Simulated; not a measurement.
**PtSe2: single-point calculation**

System: PtSe2 (3 atoms in the cell).
Method: DFT PBEsol+D3(BJ), scalar-relativistic, plane waves, PAW, PAW set soft_1, no spin polarisation.

The structure derives from an entry of the Crystallography Open Database. Figures and captions count atoms from 1; the log counts them from 0 in places.

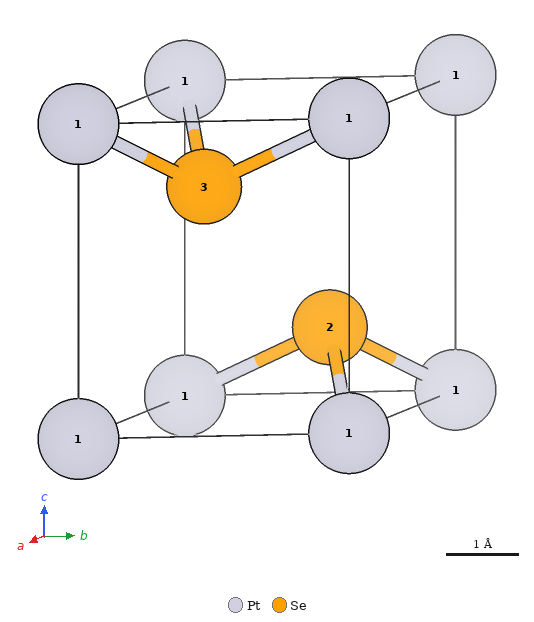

The structure as given in the input (ball-and-stick view of the cell of the calculation, seen slightly off an axis; atoms are numbered from 1 in the order of the input). Near neighbours in the crystal (not all of them lie inside the picture): Pt has 6 Se at 2.47 Å; Se has 3 Pt at 2.47 Å.

## The input
```yaml
crystal:
  lattice:
    - [3.807816223, 0.0, 0.0]
    - [-1.9039081115, 3.297665582, 0.0]
    - [0.0, 0.0, 4.4635221766]
  atoms:
    - { symbol: Pt, position: [0.0, 0.0, 0.0] }
    - { symbol: Se, position: [0.3333333333, 0.6666666667, 0.2505513549] }
    - { symbol: Se, position: [0.6666666667, 0.3333333333, 0.7494486451] }
basis:
  ecutwfc: 420
kpoints:
  mp_grid: { grid: [12, 12, 8] }
hamiltonian:
  xc: pbesol
  pseudopotentials: { kind: paw, paw: { folder: soft_1 } }
  dispersion: d3bj
scf:
  occupations: { method: gaussian, width: 0.15 }
output:
  forces: true
  stress: true
  eigenvalues: true
  write_density: true
  write_potential: true
  elf: true
  volumetric_format: npy
```

Launched with:
```bash
dft run input.yaml --threads 1 --pin off --max-ram 2048MiB --backend cpu --events-out ev --progress --plain --runs-dir out
```

## Log
```
Warning: [file] the record states the generating functional pbe (its physics header spells it `PBE`), which answers neither for hamiltonian.xc's functional nor for the pbesol family's — results may be inconsistent (PPs are generated against a specific XC)
Warning: [file] the record states the generating functional pbe (its physics header spells it `PBE`), which answers neither for hamiltonian.xc's functional nor for the pbesol family's — results may be inconsistent (PPs are generated against a specific XC)
Engine: dft, aarch64-unknown-linux-gnu
Pseudopotentials: kind: paw
Pseudopotential: Pt, paw, valence charge 18, recommended cutoff 420 eV (normal), [file]
Pseudopotential: Se, paw, valence charge 16, recommended cutoff 420 eV (normal), [file]
Functional definition: PBEsol
  exchange = pbesol_x
  correlation = pbesol_c
Crystal: 3 atoms, lattice volume = 56.048 Å³
Basis set: ecut = 420 eV, 1119 PW (Γ), exchange–correlation on 54×54×60 points (8 copies of the dense FFT grid, shifted against one another)
Bands: 30, of which v1, the nominal top of the filled ones, is band 25 counted from 1 (24 counted from 0)
Symmetry: 12 space group operations
Space group: P-3m1 (ITA 164), of the structure as read, at distance tolerance 3.8e-5 Å
k-points: 131 of 1152
Non-local potential: Pt, projectors of the file, l = 0: 3, l = 1: 2, l = 2: 2, l = 3: 1
Non-local potential: Se, projectors of the file, l = 0: 2, l = 1: 2, l = 2: 3, l = 3: 1
PAW form: soft (Blöchl's): semilocal exchange-correlation on the pseudo side does not see the compensation charge
PAW frozen core: Pt, regenerated for the run's functional, and the local potential with it (the file was generated under x = pbe(κ = 0.804, μ = 0.2195149727645171), c = pbe(β = 0.06672455060314922))
PAW frozen core: Se, regenerated for the run's functional, and the local potential with it (the file was generated under x = pbe(κ = 0.804, μ = 0.2195149727645171), c = pbe(β = 0.06672455060314922))
PAW one-centre angular grid: Pt, 590 points (default); XC on 64 Gauss nodes
PAW one-centre angular grid: Se, 590 points (default); XC on 64 Gauss nodes
Initial density: superposition of atomic densities (chi_scale 0.1, normalization cell, long waves kept (reshape's long-wave potential 0.00 eV rms))
Initial wavefunctions: pseudopotential atomic-orbital guess
Functional: x = pbesol(κ = 0.804, μ = 0.12345679012345678), c = pbesol(β = 0.046)
SCF iter   1: F=—  HF=-23236.462127 eV  |F-HF|=—  |Δ(HF+E_count)|=         —  Δρ=5.20e-2  dr2=7.89e-1  ethr=3.10e-3  ⟨swp⟩=5.1  Hψ=14434  notcnv=0
preconditioner: auto → Kerker (q_TF=auto, 2.677 Å⁻¹)  [metal: Δε(μ)=0.016 eV  Ē_g=10.475 eV  σ=0.150 eV  W_gap=0.06  n_scr=20 (ndim 8)  ℏωp=23.3 eV  f_vac=0.004  D(μ)=0.57/eV (n_scr^D=0)]
SCF iter   2: F=—  HF=-23236.300863 eV  |F-HF|=—  |Δ(HF+E_count)|=   1.61e-1  Δρ=2.54e-2  dr2=1.76e-1  ethr=1.58e-3  ⟨swp⟩=2.0  Hψ=5562  notcnv=0  defer=79
SCF iter   3: F=—  HF=-23236.260278 eV  |F-HF|=—  |Δ(HF+E_count)|=   4.06e-2  Δρ=8.67e-3  dr2=2.79e-2  ethr=3.53e-4  ⟨swp⟩=2.0  Hψ=4403  notcnv=0  defer=79
SCF iter   4: F=—  HF=-23236.253966 eV  |F-HF|=—  |Δ(HF+E_count)|=   6.31e-3  Δρ=1.19e-3  dr2=1.36e-3  ethr=5.58e-5  ⟨swp⟩=3.0  Hψ=7174  notcnv=0  defer=79
SCF iter   5: F=—  HF=-23236.253750 eV  |F-HF|=—  |Δ(HF+E_count)|=   2.16e-4  Δρ=6.67e-4  dr2=3.92e-4  ethr=2.72e-6  ⟨swp⟩=2.0  Hψ=6604  notcnv=0  defer=79
SCF iter   6: F=—  HF=-23236.253677 eV  |F-HF|=—  |Δ(HF+E_count)|=   7.28e-5  Δρ=2.40e-4  dr2=5.84e-5  ethr=7.84e-7  ⟨swp⟩=2.0  Hψ=6591  notcnv=0  defer=79
SCF iter   7: F=—  HF=-23236.253665 eV  |F-HF|=—  |Δ(HF+E_count)|=   1.22e-5  Δρ=4.33e-5  dr2=1.29e-6  ethr=1.17e-7  ⟨swp⟩=2.0  Hψ=5023  notcnv=0  defer=79
SCF iter   8: F=-23236.253665 eV  HF=-23236.253665 eV  |F-HF|=3.11e-8  |Δ(HF+E_count)|=   6.55e-8  Δρ=1.57e-5  dr2=8.38e-8  ethr=2.00e-10  ⟨swp⟩=9.4  Hψ=29885  notcnv=0
SCF 1 converged in 8 iterations: F = -23236.253665 eV  dr2 = 8.38e-8
  greatest PAW one-centre occupation: 1.000 electrons in one spin orbital (limit 2), on the Pt atom at site 0 (counted from 0), in its partial waves of l = 0
```

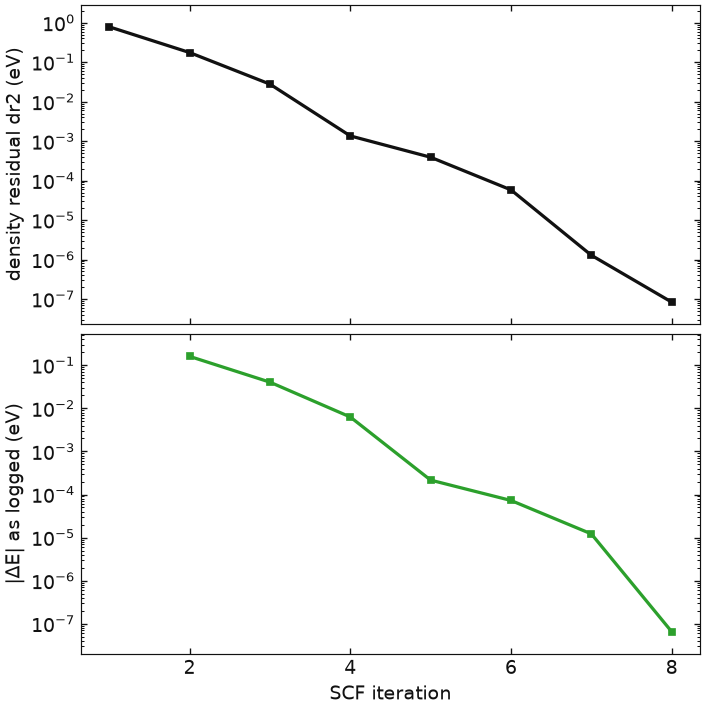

Convergence of the self-consistent field: density residual dr2 and size of the energy change against the SCF iteration. The residual falls at every step.

```
SCF converged after 8 iterations
Free energy (F): -23236.253665 eV
Harris-Foulkes:  -23236.253665 eV  (|F-HF|=3.11e-8)
Internal energy: -23236.245584 eV  (E = F + TS)
E sigma→0 (E₀):  -23236.249624 eV
Entropy (-TS):   -0.008081 eV (-2.694 meV/atom)
Fermi energy:    14.399452 eV
--- Per-component energies (eV) ---
  E_band       = -914.428947
  E_kinetic    = 822.130018
  E_local      = -6742.485823  (includes V_loc(G=0)·N_el)
  E_nonlocal   = -497.281975
  E_hartree    = 3329.016286
  E_xc         = -402.339151
  E_vxc        = -454.513043  (∫ρ·V_xc dr)
  E_paw        = -13519.380277  (= ΣΔE_a)
  E_vpaw       = -700.316101  (= ΣTr[D̂ρ^β])
  E_aug_tail   = 0.000394  (compensation charges beyond the density's cutoff)
  E_ewald      = -6226.814608
  E_disp       = -1.394382  (pairwise vdW)
  E_core_change = 2.303935  (= ΣΔE_core)
  E_smearing   = -0.008081  (= −TS)
  E_closure    = 0.000000  (closes the sum)
  Σ components = -23236.253665   (vs F -23236.253665, Δ=0.00e0)
--- Forces (eV/Å), atoms counted from 1 ---
  atom   1  Pt    -0.00000000    -0.00000000     0.00000000
  atom   2  Se     0.00000000    -0.00000000     1.33973903
  atom   3  Se    -0.00000000     0.00000000    -1.33973903
  max |Σ_I F_I| component: 1.05e-30 eV/Å
--- Stress (GPa, compression-positive) ---
        3.371901       0.000000       0.000000
        0.000000       3.371901      -0.000000
        0.000000      -0.000000       6.518167
  P = ⅓ Tr σ = 4.4207 GPa (44.207 kbar)
--- Band table (eV; the first three rows and the last of 131) ---
  k-point 0: bands = ["-85.3382", "-39.5554", "-39.5554", "-39.2819", "-34.3615", "-34.3615", "-34.3579", "-34.3579", "-34.3396", "-34.3396", "-34.3303", "-34.3303", "-34.3258", "-34.3242", "-2.0075", "1.9475", "7.0386", "7.2227", "7.2227", "10.2330", "10.2330", "12.1232", "13.0521", "13.0521", "15.1919", "15.5856", "15.5856", "17.2129", "18.5982", "21.3028"]
  k-point 1: bands = ["-85.3381", "-39.5554", "-39.5554", "-39.2820", "-34.3615", "-34.3615", "-34.3579", "-34.3579", "-34.3392", "-34.3392", "-34.3306", "-34.3306", "-34.3258", "-34.3242", "-1.9233", "1.7005", "7.2407", "7.2407", "7.3364", "10.2142", "10.2142", "12.1018", "12.9402", "12.9402", "14.7280", "15.7688", "15.7688", "17.4452", "19.0132", "21.1818"]
  k-point 2: bands = ["-85.3381", "-39.5553", "-39.5553", "-39.2821", "-34.3613", "-34.3613", "-34.3581", "-34.3581", "-34.3384", "-34.3384", "-34.3314", "-34.3314", "-34.3256", "-34.3243", "-1.6822", "1.1219", "7.2852", "7.2852", "8.0664", "10.1728", "10.1728", "12.0130", "12.6935", "12.6935", "13.7942", "16.2187", "16.2187", "18.1442", "19.7793", "20.8720"]
  k-point 130: bands = ["-85.3380", "-39.5604", "-39.5604", "-39.2817", "-34.3607", "-34.3603", "-34.3603", "-34.3591", "-34.3364", "-34.3349", "-34.3349", "-34.3347", "-34.3245", "-34.3245", "0.3880", "0.3880", "7.2583", "7.2583", "7.6230", "9.8158", "9.8158", "9.8601", "10.7484", "11.7209", "11.7209", "17.0196", "17.0196", "20.9225", "21.4906", "22.8254"]
```

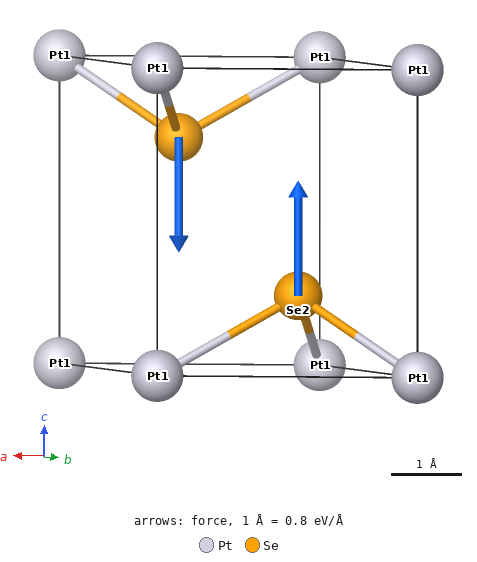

Forces on the atoms as blue arrows (ball-and-stick view of the cell of the calculation, seen at an oblique angle; atoms are numbered from 1 in the order of the input). The largest act on Se2, Se3 (1.34 eV/Å). The geometry is not a stationary point of this energy.

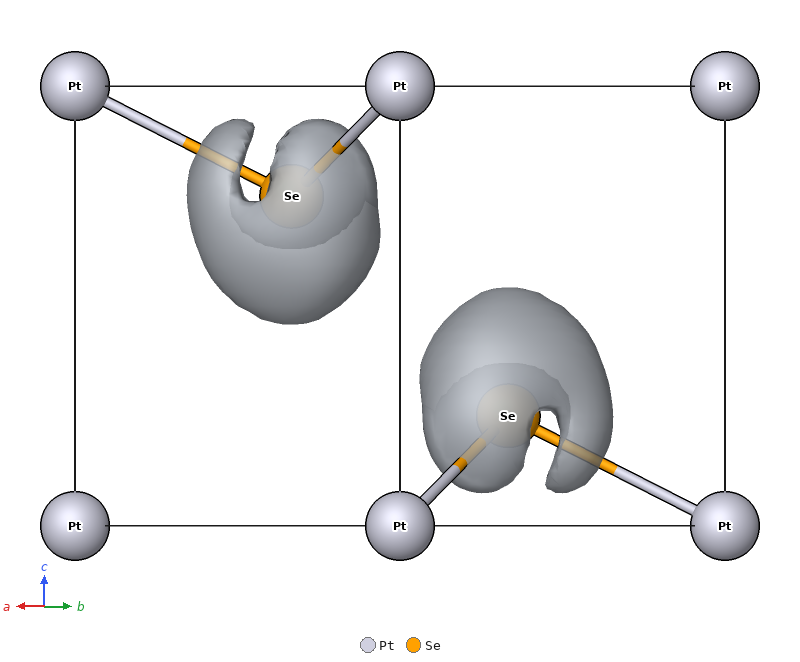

Isosurface of the ELF at 0.7 (grey), seen along [110]. Core shells and regions of very low density are left out. Sticks mark near contacts. The outline is the cell set on symmetry axes. Profiles from the grid: Pt–Se (2.47 Å): the ELF is about 0.50 at the midpoint. Core electrons are frozen (PAW), so the fields are smoothed inside the atomic spheres.

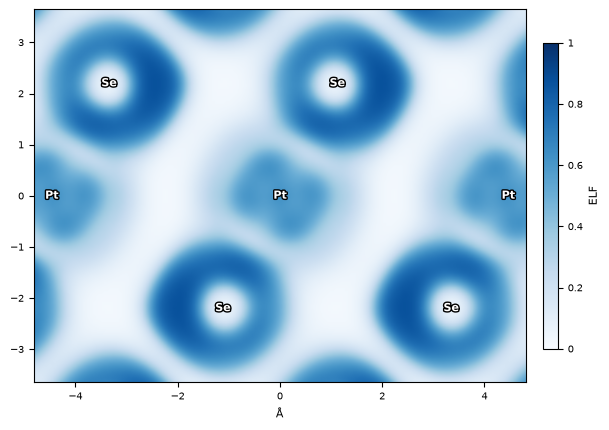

ELF on the (110) plane of the conventional cell. Pt–Se (2.47 Å): the ELF is about 0.50 at the midpoint. The strong features right at Pt lie inside the PAW spheres (semicore, d or f shells) and say nothing about bonding.

## Key numbers

- outcome: converged
- space group (tolerance 0.01 Å): P-3m1 (164)
- electrons treated: 50
- free energy: −23236.2537 eV
- Fermi energy: 14.399 eV
- gap on the k-point mesh: none (metallic)
- pressure: 4.42 GPa
- largest force (length of the vector): 1.340 eV/Å
- hardware: 1 thread of Arm Neoverse V1, 24 GiB of memory available, shared host
- wall time: 16 s
- peak memory: 0.42 GiB

## Notes

The program warns: the PAW datasets were made with another functional. Spin–orbit coupling is left out, which matters for Pt.
